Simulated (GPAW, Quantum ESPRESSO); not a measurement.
# The Ga K absorption edge of GaN beside the emission into the same level

GaN (space group P6₃mc, No. 186), a = 3.180 Å and c = 5.166 Å. The absorbing Ga atom has four N at 1.94 Å as nearest neighbours. GPAW gave the spectrum, with LDA and dipole transitions into the empty bands. The core level stays filled, so the final states are those of the ground state. Each line is drawn as a Gaussian of 1.82 eV full width that widens to 3.5 eV at 25 eV.

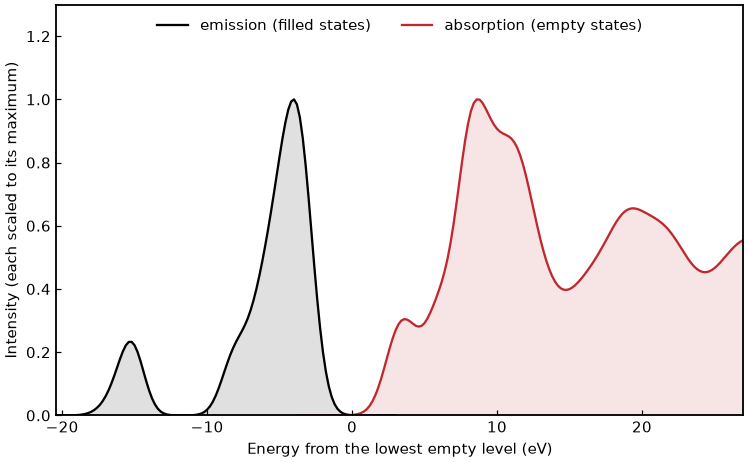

The emission is strongest 4.0 eV below the lowest empty level, the absorption 8.7 eV above it. Between them lies the band gap, 2.0 eV on the mesh used (too small, as usual with LDA). Both parts show the p character at the Ga atom: emission that of the filled bands, absorption that of the empty ones. Such bands belong to the neighbours as well. The missing core hole would change the absorption, in the first few eV most of all.

Values given without a source come from calculations.

Run times and hardware (LDA, GaN, 4 atoms), all on 4 MPI ranks of Arm Neoverse V1, shared host:

| program | run | k-mesh | cutoff | spectrum's k-mesh | empty bands | wall time |
| --- | --- | --- | --- | --- | --- | --- |
| Quantum ESPRESSO's pw.x | SCF | 10×10×5 | 62 Ry | – | – | 14 s |
| GPAW | core-level spectrum | 9×9×5 | 500 eV | 8×8×5 | 30 | – |

[This study's Quantum ESPRESSO runs used version 7.5.]
